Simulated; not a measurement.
# ClFO₂S: one molecule under many settings

How do the results and run time of ClFO₂S respond when the settings are drawn wide?

Method: the settings change from run to run; program: unnamed code, Gaussian basis.

### 1 The molecule

The structure was relaxed beforehand with PBE0-D4 in a triple-zeta def2 set.

SMILES `O=S(=O)(F)Cl`, 5 atoms, charge 0, spin multiplicity 1.

Atoms are counted from 1 here; the program's logs count them from 0.

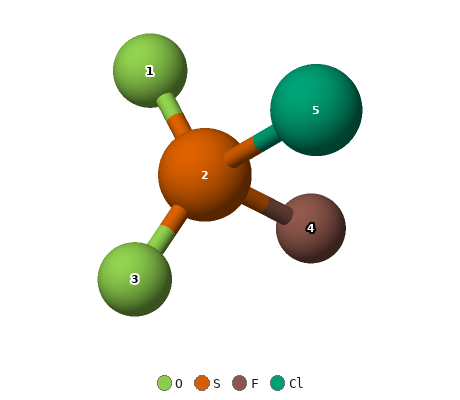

The geometry (oxygen green, sulfur orange, fluorine brown, chlorine teal); atoms are numbered from 1 in the order of the file.

### 2 RPBE/def2-TZVPD

This run has D3(BJ) with three-body dispersion, high accuracy.

in.yaml reads:

```yaml
crystal:
  periodic: [false, false, false]
  atoms:
    - {symbol: O, position_ang: [-0.123497, -0.162692, 1.503039]}
    - {symbol: S, position_ang: [0.100211, -0.145145, 0.111166]}
    - {symbol: O, position_ang: [1.158043, -0.828959, -0.522123]}
    - {symbol: F, position_ang: [-1.214700, -0.608716, -0.568407]}
    - {symbol: Cl, position_ang: [0.079933, 1.745522, -0.523686]}
basis:
  gaussian: {orbitals: def2-TZVPD}
hamiltonian: {xc: {name: RPBE}, dispersion: d3bjatm}
accuracy: high
output: {forces: true}
```

Launch:

```
$ dft run in.yaml --threads 4 --pin off --events-out ev --progress --plain --max-ram 10444MiB
```

Output:

```text
Functional definition: RPBE
  name "RPBE"
  cite "Hammer, Hansen & Nørskov, Phys. Rev. B 59, 7413 (1999) doi:10.1103/PhysRevB.59.7413"
  cite "Perdew, Burke & Ernzerhof, Phys. Rev. Lett. 77, 3865 (1996) doi:10.1103/PhysRevLett.77.3865"
  parameter kappa = 0.804
  parameter beta = 0.06672455060314922
  exchange = rpbe_x(kappa = kappa, mu = beta*pi^2/3)
  correlation = pbe_c(beta = beta)
3313 factors; integrals over basis functions are off by at most 3.9e-9 eV
mean field evaluation 1: about -30158.5853 eV, gradient 8.5e1 eV
mean field evaluation 2: about -30079.9291 eV, gradient 2.2e2 eV
mean field evaluation 4: about -30168.9739 eV, gradient 2.0e1 eV
mean field evaluation 8: about -30169.5228 eV, gradient 4.6e-1 eV
mean field evaluation 16: about -30169.5232 eV, gradient 1.1e-4 eV
mean field -30169.52320657 eV, -1108.7095282041 hartree, gradient 4.3e-8 eV, S^2 0.000000; 0 other end points of the search recorded, 0 dependent functions left out
the calculation of the forces begins
reference -30169.52321206 eV, -1108.7095284059 hartree; 29, 29 occupied and 183, 183 virtual orbitals, 3313 factors
Total energy: -30170.37744059 eV, -1108.7409207255 hartree
Atom 0 at    -0.123497    -0.162692     1.503039 Å, force    -0.278827     0.010130     1.822322 eV/Å
Atom 1 at     0.100211    -0.145145     0.111166 Å, force     0.088918     0.643540    -0.155454 eV/Å
Atom 2 at     1.158043    -0.828959    -0.522123 Å, force     1.400709    -0.863055    -0.831778 eV/Å
Atom 3 at    -1.214700    -0.608716    -0.568407 Å, force    -1.226170    -0.435661    -0.632600 eV/Å
Atom 4 at     0.079933     1.745522    -0.523686 Å, force     0.015369     0.645045    -0.202491 eV/Å
Dipole moment:    -0.131418     0.228118    -0.158212 e Å
```

Wall time 12 s (4 threads of Arm Neoverse V1, shared host); peak memory 1 GiB.

Largest force 1.844 eV/Å, dipole 1.48 D.

### 3 r2SCANh/def2-TZVPP

This run has D3(BJ) with three-body dispersion, high accuracy.

in.yaml, as its differences from that of step 2:

```diff
@@ -9,5 +9,4 @@
 basis:
-  gaussian: {orbitals: def2-TZVPD}
-hamiltonian: {xc: {name: RPBE}, dispersion: d3bjatm}
+  gaussian: {orbitals: def2-TZVPP}
+hamiltonian: {xc: {name: r2SCANh}, dispersion: d3bjatm}
 accuracy: high
-output: {forces: true}
```

Launched as before.

Output, cut to the lines that bear on the results:

```text
Functional definition: r2SCANh
  name "r2SCANh"
  cite "Bursch, Neugebauer, Ehlert & Grimme, J. Chem. Phys. 156, 134105 (2022) doi:10.1063/5.0086040"
  cite "Furness, Kaplan, Ning, Perdew & Sun, J. Phys. Chem. Lett. 11, 8208 (2020) doi:10.1021/acs.jpclett.0c02405"
  cite "Furness, Kaplan, Ning, Perdew & Sun, J. Phys. Chem. Lett. 11, 9248 (2020) doi:10.1021/acs.jpclett.0c03077"
  parent r2scan
[...]
2888 factors; integrals over basis functions are off by at most 5.4e-9 eV
[...]
mean field -30167.33937253 eV, -1108.6292737836 hartree, gradient 1.0e-8 eV, S^2 0.000000; 0 other end points of the search recorded, 0 dependent functions left out
reference -30167.33937296 eV, -1108.6292737991 hartree; 29, 29 occupied and 148, 148 virtual orbitals, 2888 factors
Total energy: -30167.37235647 eV, -1108.6304859210 hartree
```

Run time: 11 s. Hardware: 4 threads of Arm Neoverse V1, shared host; peak memory 0.87 GiB.

### 4 B97M-V/ANO-RCC-VTZP

Set apart from the defaults: coordinates scaled by 1.12.

in.yaml reads:

```yaml
crystal:
  periodic: [false, false, false]
  atoms:
    - {symbol: O, position_ang: [-0.138316, -0.182215, 1.683404]}
    - {symbol: S, position_ang: [0.112236, -0.162562, 0.124506]}
    - {symbol: O, position_ang: [1.297008, -0.928434, -0.584777]}
    - {symbol: F, position_ang: [-1.360464, -0.681761, -0.636616]}
    - {symbol: Cl, position_ang: [0.089525, 1.954984, -0.586528]}
basis:
  gaussian: {orbitals: ANO-RCC-VTZP}
hamiltonian: {xc: {name: B97M-V}}
output: {forces: true}
```

The command is unchanged.

Output, cut to the lines that bear on the results:

```text
Functional definition: B97M-V
  name "B97M-V"
  cite "Mardirossian & Head-Gordon, J. Chem. Phys. 142, 074111 (2015) doi:10.1063/1.4907719"
  cite "Becke, J. Chem. Phys. 107, 8554 (1997) doi:10.1063/1.475007"
  cite "Vydrov & Van Voorhis, J. Chem. Phys. 133, 244103 (2010) doi:10.1063/1.3521275"
  # Of w^i u^j: cxij and so on, Table III.
[...]
  gx(w, u) = cx00 + cx01*u + cx02*u^2 + (cx10 + cx11*u)*w
  gss(w, u) = css00 + css02*u^2 + css10*w + (css32*w^3 + css42*w^4)*u^2
  gos(w, u) = cos00 + cos01*u + cos03*u^3 + cos10*w + cos32*w^3*u^2
[...]
      + integral(e_c_pw_mod_opposite_spin*gos(b97_w_opposite, b97_u_opposite)) + vv10(b, c)
1302 factors; their error is unknown
[...]
mean field -30235.22889640 eV, -1111.1241677684 hartree, gradient 1.2e-5 eV, S^2 0.000000; 0 other end points of the search recorded, 0 dependent functions left out
[...]
reference -30235.22898842 eV, -1111.1241711502 hartree; 29, 29 occupied and 129, 129 virtual orbitals, 1302 factors
Total energy: -30235.22898842 eV, -1111.1241711502 hartree
Relativity: scalar
Atom 0 at    -0.138316    -0.182215     1.683404 Å, force     1.025698     0.065736    -6.840159 eV/Å
Atom 1 at     0.112236    -0.162562     0.124506 Å, force     1.507332    -2.296976     1.709545 eV/Å
Atom 2 at     1.297008    -0.928434    -0.584777 Å, force    -5.238781     3.322618     3.059335 eV/Å
Atom 3 at    -1.360464    -0.681761    -0.636616 Å, force     2.778223     1.068072     1.406691 eV/Å
Atom 4 at     0.089525     1.954984    -0.586528 Å, force    -0.072472    -2.159450     0.664587 eV/Å
Dipole moment:    -0.032034     0.238373    -0.098695 e Å
```

It took 8 s on 4 threads of Arm Neoverse V1, shared host; peak memory 0.33 GiB.

Largest force 6.917 eV/Å, dipole 1.25 D.

### 5 PBEsol/6-31++G**

Options: charge -1, multiplicity 2, density fitting with def2-universal-jkfit, D4 dispersion.

in.yaml reads:

```yaml
crystal:
  periodic: [false, false, false]
  atoms:
    - {symbol: O, position_ang: [-0.123497, -0.162692, 1.503039]}
    - {symbol: S, position_ang: [0.100211, -0.145145, 0.111166]}
    - {symbol: O, position_ang: [1.158043, -0.828959, -0.522123]}
    - {symbol: F, position_ang: [-1.214700, -0.608716, -0.568407]}
    - {symbol: Cl, position_ang: [0.079933, 1.745522, -0.523686]}
basis:
  gaussian: {orbitals: "6-31++G**", fitting: {mean_field: def2-universal-jkfit}}
total_charge: -1
magnetization: {spin_polarized: true, initial_magnetization: 1}
hamiltonian: {xc: {name: PBEsol}, dispersion: d4}
output: {forces: true}
```

Same command.

Output, cut to the lines that bear on the results:

```text
Functional definition: PBEsol
  name "PBEsol"
  cite "Perdew et al., Phys. Rev. Lett. 100, 136406 (2008) doi:10.1103/PhysRevLett.100.136406"
  cite "Perdew, Burke & Ernzerhof, Phys. Rev. Lett. 77, 3865 (1996) doi:10.1103/PhysRevLett.77.3865"
  parent pbesol
[...]
487 factors; integrals over basis functions are off by at most 8.1e-2 eV
[...]
mean field -30093.84739620 eV, -1105.9284934681 hartree, gradient 6.6e-5 eV, S^2 0.750595; 2 other end points of the search recorded, 0 dependent functions left out
[...]
reference -30093.84743799 eV, -1105.9284950038 hartree; 30, 29 occupied and 73, 74 virtual orbitals, 487 factors
Total energy: -30093.89639598 eV, -1105.9302941765 hartree
Atom 0 at    -0.123497    -0.162692     1.503039 Å, force    -0.801413    -1.348886     5.461682 eV/Å
Atom 1 at     0.100211    -0.145145     0.111166 Å, force     1.117282     1.233638     0.301165 eV/Å
Atom 2 at     1.158043    -0.828959    -0.522123 Å, force     3.833480    -3.758552    -1.862646 eV/Å
Atom 3 at    -1.214700    -0.608716    -0.568407 Å, force    -4.170936    -2.409737    -1.846612 eV/Å
Atom 4 at     0.079933     1.745522    -0.523686 Å, force     0.021587     6.283537    -2.053590 eV/Å
Dipole moment:    -0.169791    -0.433518     0.035180 e Å
```

It took 2.9 s on 4 threads of Arm Neoverse V1, shared host.

Largest force 6.611 eV/Å, ⟨S²⟩ 0.751.

### 6 PBE-QIDH/x2c-TZVPPall

Set apart from the defaults: atoms shaken by 0.15 Å.

in.yaml reads:

```yaml
crystal:
  periodic: [false, false, false]
  atoms:
    - {symbol: O, position_ang: [-0.035031, -0.170222, 1.549091]}
    - {symbol: S, position_ang: [0.131066, -0.173477, 0.134674]}
    - {symbol: O, position_ang: [1.072313, -0.726704, -0.412618]}
    - {symbol: F, position_ang: [-1.112387, -0.480843, -0.478599]}
    - {symbol: Cl, position_ang: [0.089238, 1.583158, -0.428477]}
basis:
  gaussian: {orbitals: x2c-TZVPPall}
hamiltonian: {xc: {name: PBE-QIDH}}
output: {forces: true}
```

The command is unchanged.

Output, cut to the lines that bear on the results:

```text
Functional definition: PBE-QIDH
  name "PBE-QIDH"
  cite "Brémond, Sancho-García, Pérez-Jiménez & Adamo, J. Chem. Phys. 141, 031101 (2014) doi:10.1063/1.4890314"
  cite "Perdew, Burke & Ernzerhof, Phys. Rev. Lett. 77, 3865 (1996) doi:10.1103/PhysRevLett.77.3865"
[...]
1139 factors; integrals over basis functions are off by at most 9.8e-4 eV
[...]
mean field -30211.65442428 eV, -1110.2578218973 hartree, gradient 5.7e-6 eV, S^2 0.000000; 0 other end points of the search recorded, 0 dependent functions left out
13 core orbitals not correlated: weight in the atoms' cores, before any rotation towards them, 1.000 or more for the frozen orbitals, at most 0.000 for the correlated occupied ones
reference -30211.65443107 eV, -1110.2578221469 hartree; 16, 16 occupied and 148, 148 virtual orbitals, 1139 factors
second order -32.60698067 eV of doubles, -0.00000000 eV of singles
[...]
Total energy: -30222.52342462 eV, -1110.6572502928 hartree
Relativity: scalar
Atom 0 at    -0.035031    -0.170222     1.549091 Å, force    -0.230458    -0.495957    -1.110265 eV/Å
Atom 1 at     0.131066    -0.173477     0.134674 Å, force   -14.646749    11.423482    16.555591 eV/Å
Atom 2 at     1.072313    -0.726704    -0.412618 Å, force    20.090433   -12.954213   -11.973433 eV/Å
Atom 3 at    -1.112387    -0.480843    -0.478599 Å, force    -5.599428    -2.895811    -2.359734 eV/Å
Atom 4 at     0.089238     1.583158    -0.428477 Å, force     0.386202     4.922499    -1.112159 eV/Å
Dipole moment:    -0.145660     0.126496    -0.380948 e Å
```

It took 7.5 s on 4 threads of Arm Neoverse V1, shared host; peak memory 0.58 GiB.

Largest force 26.736 eV/Å, dipole 2.05 D.

### 7 B97M-V/def2-mTZVPP

Set apart from the defaults: coordinates scaled by 0.92, high accuracy.

in.yaml reads:

```yaml
crystal:
  periodic: [false, false, false]
  atoms:
    - {symbol: O, position_ang: [-0.113617, -0.149677, 1.382796]}
    - {symbol: S, position_ang: [0.092194, -0.133533, 0.102273]}
    - {symbol: O, position_ang: [1.065399, -0.762642, -0.480353]}
    - {symbol: F, position_ang: [-1.117524, -0.560018, -0.522934]}
    - {symbol: Cl, position_ang: [0.073538, 1.605880, -0.481791]}
basis:
  gaussian: {orbitals: def2-mTZVPP}
hamiltonian: {xc: {name: B97M-V}}
accuracy: high
output: {forces: true}
```

Same command.

Output, cut to the lines that bear on the results:

```text
Functional definition: B97M-V
  name "B97M-V"
  cite "Mardirossian & Head-Gordon, J. Chem. Phys. 142, 074111 (2015) doi:10.1063/1.4907719"
  cite "Becke, J. Chem. Phys. 107, 8554 (1997) doi:10.1063/1.475007"
  cite "Vydrov & Van Voorhis, J. Chem. Phys. 133, 244103 (2010) doi:10.1063/1.3521275"
  # Of w^i u^j: cxij and so on, Table III.
[...]
  gx(w, u) = cx00 + cx01*u + cx02*u^2 + (cx10 + cx11*u)*w
  gss(w, u) = css00 + css02*u^2 + css10*w + (css32*w^3 + css42*w^4)*u^2
  gos(w, u) = cos00 + cos01*u + cos03*u^3 + cos10*w + cos32*w^3*u^2
[...]
      + integral(e_c_pw_mod_opposite_spin*gos(b97_w_opposite, b97_u_opposite)) + vv10(b, c)
2311 factors; integrals over basis functions are off by at most 3.7e-9 eV
[...]
mean field -30159.24875197 eV, -1108.3319489619 hartree, gradient 4.4e-8 eV, S^2 0.000000; 0 other end points of the search recorded, 0 dependent functions left out
[...]
reference -30159.24875552 eV, -1108.3319490924 hartree; 29, 29 occupied and 97, 97 virtual orbitals, 2311 factors
Total energy: -30159.24875552 eV, -1108.3319490924 hartree
Atom 0 at    -0.113617    -0.149677     1.382796 Å, force    -2.409880    -0.149212    15.422937 eV/Å
Atom 1 at     0.092194    -0.133533     0.102273 Å, force    -2.136923     4.481200    -2.826552 eV/Å
Atom 2 at     1.065399    -0.762642    -0.480353 Å, force    11.766344    -7.519383    -6.979167 eV/Å
Atom 3 at    -1.117524    -0.560018    -0.522934 Å, force    -7.314205    -2.743181    -3.725994 eV/Å
Atom 4 at     0.073538     1.605880    -0.481791 Å, force     0.094663     5.930577    -1.891224 eV/Å
Dipole moment:    -0.177733     0.226128    -0.186866 e Å
```

It took 20 s on 4 threads of Arm Neoverse V1, shared host; peak memory 0.57 GiB.

Largest force 15.611 eV/Å, dipole 1.65 D.

### 8 wPBEh/x2c-TZVPPall

Options: density fitting with cc-pVTZ-jkfit.

in.yaml reads:

```yaml
crystal:
  periodic: [false, false, false]
  atoms:
    - {symbol: O, position_ang: [-0.123497, -0.162692, 1.503039]}
    - {symbol: S, position_ang: [0.100211, -0.145145, 0.111166]}
    - {symbol: O, position_ang: [1.158043, -0.828959, -0.522123]}
    - {symbol: F, position_ang: [-1.214700, -0.608716, -0.568407]}
    - {symbol: Cl, position_ang: [0.079933, 1.745522, -0.523686]}
basis:
  gaussian: {orbitals: x2c-TZVPPall, fitting: {mean_field: cc-pVTZ-jkfit}}
hamiltonian: {xc: {name: wPBEh}}
```

Same command.

Output, cut to the lines that bear on the results:

```text
Functional definition: wPBEh
  name "wPBEh"
  cite "Heyd, Scuseria & Ernzerhof, J. Chem. Phys. 118, 8207 (2003) doi:10.1063/1.1564060"
  cite "Krukau, Vydrov, Izmaylov & Scuseria, J. Chem. Phys. 125, 224106 (2006) doi:10.1063/1.2404663"
  cite "Heyd & Scuseria, J. Chem. Phys. 120, 7274 (2004) doi:10.1063/1.1668634"
  cite "Ernzerhof & Perdew, J. Chem. Phys. 109, 3313 (1998) doi:10.1063/1.476928"
  cite "Perdew, Burke & Ernzerhof, Phys. Rev. Lett. 77, 3865 (1996) doi:10.1103/PhysRevLett.77.3865"
  parent pbe
[...]
479 factors; integrals over basis functions are off by at most 1.4e0 eV
479 factors; integrals over basis functions are off by at most 1.8e-7 eV
[...]
mean field -30232.78697887 eV, -1111.0344289544 hartree, gradient 2.1e-5 eV, S^2 0.000000; 0 other end points of the search recorded, 0 dependent functions left out
reference -30232.78700159 eV, -1111.0344297894 hartree; 29, 29 occupied and 148, 148 virtual orbitals, 479 factors
Total energy: -30232.78700159 eV, -1111.0344297894 hartree
Relativity: scalar
```

Run time: 1.6 s. Hardware: 4 threads of Arm Neoverse V1, shared host; peak memory 0.34 GiB.

### 9 BLYP/pcseg-2

This run has D3(BJ) dispersion.

in.yaml, as its differences from that of step 8:

```diff
@@ -9,3 +9,4 @@
 basis:
-  gaussian: {orbitals: x2c-TZVPPall, fitting: {mean_field: cc-pVTZ-jkfit}}
-hamiltonian: {xc: {name: wPBEh}}
+  gaussian: {orbitals: pcseg-2}
+hamiltonian: {xc: {name: BLYP}, dispersion: d3bj}
+output: {forces: true}
```

Launched as before.

Output, cut to the lines that bear on the results:

```text
Functional definition: BLYP
  name "BLYP"
  cite "Becke, Phys. Rev. A 38, 3098 (1988) doi:10.1103/PhysRevA.38.3098"
  cite "Lee, Yang & Parr, Phys. Rev. B 37, 785 (1988) doi:10.1103/PhysRevB.37.785"
[...]
983 factors; their error is unknown
[...]
mean field -30171.87636869 eV, -1108.7960053172 hartree, gradient 3.6e-5 eV, S^2 0.000000; 0 other end points of the search recorded, 0 dependent functions left out
[...]
reference -30171.87664090 eV, -1108.7960153206 hartree; 29, 29 occupied and 129, 129 virtual orbitals, 983 factors
Total energy: -30172.15681550 eV, -1108.8063115471 hartree
Atom 0 at    -0.123497    -0.162692     1.503039 Å, force    -0.307275    -0.052057     1.987068 eV/Å
Atom 1 at     0.100211    -0.145145     0.111166 Å, force     0.278113     0.374783     0.052691 eV/Å
Atom 2 at     1.158043    -0.828959    -0.522123 Å, force     1.508404    -0.996021    -0.882172 eV/Å
Atom 3 at    -1.214700    -0.608716    -0.568407 Å, force    -1.484331    -0.561756    -0.754482 eV/Å
Atom 4 at     0.079933     1.745522    -0.523686 Å, force     0.005089     1.235052    -0.403105 eV/Å
Dipole moment:    -0.130126     0.250800    -0.164857 e Å
```

Wall time 1.3 s (4 threads of Arm Neoverse V1, shared host).

Largest force 2.011 eV/Å, dipole 1.57 D.

### 10 PBE-QIDH/def2-SVP

Options: atoms shaken by 0.15 Å, high accuracy, the search for lower states set to light.

in.yaml reads:

```yaml
crystal:
  periodic: [false, false, false]
  atoms:
    - {symbol: O, position_ang: [0.168806, -0.425215, 1.589595]}
    - {symbol: S, position_ang: [0.246489, 0.023127, 0.331953]}
    - {symbol: O, position_ang: [1.005948, -0.882136, -0.433522]}
    - {symbol: F, position_ang: [-1.225890, -0.372514, -0.427922]}
    - {symbol: Cl, position_ang: [0.119802, 1.666776, -0.542344]}
basis:
  gaussian: {orbitals: def2-SVP}
hamiltonian: {xc: {name: PBE-QIDH}}
accuracy: high
scf: {lower_state_search: light}
```

The command is unchanged.

Output, cut to the lines that bear on the results:

```text
Functional definition: PBE-QIDH
  name "PBE-QIDH"
  cite "Brémond, Sancho-García, Pérez-Jiménez & Adamo, J. Chem. Phys. 141, 031101 (2014) doi:10.1063/1.4890314"
  cite "Perdew, Burke & Ernzerhof, Phys. Rev. Lett. 77, 3865 (1996) doi:10.1103/PhysRevLett.77.3865"
[...]
1569 factors; integrals over basis functions are off by at most 3.5e-9 eV
[...]
mean field -30119.83673026 eV, -1106.8835838784 hartree, gradient 6.0e-8 eV, S^2 0.000000; 0 other end points of the search recorded, 0 dependent functions left out
13 core orbitals not correlated: weight in the atoms' cores, before any rotation towards them, 1.000 or more for the frozen orbitals, at most 0.000 for the correlated occupied ones
reference -30119.83673066 eV, -1106.8835838933 hartree; 16, 16 occupied and 49, 49 virtual orbitals, 1569 factors
second order -25.90161187 eV of doubles, -0.00000000 eV of singles
Total energy: -30128.47060129 eV, -1107.2008727865 hartree
```

Wall time 2.9 s (4 threads of Arm Neoverse V1, shared host); peak memory 0.25 GiB.

### 11 All runs side by side

| level | charge | multiplicity | geometry | functions | energy (eV) | time |
| --- | --- | --- | --- | --- | --- | --- |
| RPBE/def2-TZVPD | 0 | 1 | relaxed | 212 | -30170.377 | 12 s |
| r2SCANh/def2-TZVPP | 0 | 1 | relaxed | 177 | -30167.372 | 11 s |
| B97M-V/ANO-RCC-VTZP | 0 | 1 | scaled | 158 | -30235.229 | 8 s |
| PBEsol/6-31++G** | -1 | 2 | relaxed | 103 | -30093.896 | 2.9 s |
| PBE-QIDH/x2c-TZVPPall | 0 | 1 | shaken | 177 | -30222.523 | 7.5 s |
| B97M-V/def2-mTZVPP | 0 | 1 | scaled | 126 | -30159.249 | 20 s |
| wPBEh/x2c-TZVPPall | 0 | 1 | relaxed | 177 | -30232.787 | 1.6 s |
| BLYP/pcseg-2 | 0 | 1 | relaxed | 158 | -30172.157 | 1.3 s |
| PBE-QIDH/def2-SVP | 0 | 1 | shaken | 78 | -30128.471 | 2.9 s |

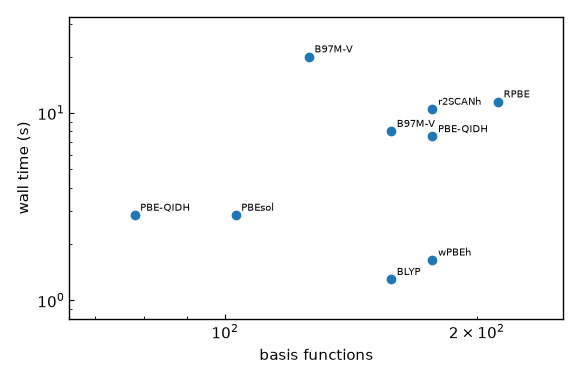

Wall time against the number of basis functions (shared host).

### 12 What came out

| quantity | value |
| --- | --- |
| runs | 9 |
| quickest | BLYP/pcseg-2, 1.3 s |
| slowest | B97M-V/def2-mTZVPP, 20 s |
| spread of total energies, same state and geometry | 65.4 eV |
| dipole, same state and geometry | 1.48 to 1.57 D |

**Reading.** B97M-V/def2-mTZVPP took 15 times as long as BLYP/pcseg-2. The jobs differ in tasks and options as well as level. The totals spread over 65 eV; they can't be compared across methods or bases. Some of these runs are scalar-relativistic and others not, which shifts the totals of all-electron atoms past neon by eV; core potentials, where a basis has them, take the core out of the total altogether. At the PBE0-D4/def2-TZVP geometry and in the same state, runs without warnings or point charges leave forces up to 2.01 eV/Å (BLYP/pcseg-2), against 26.7 eV/Å where the atoms were moved.
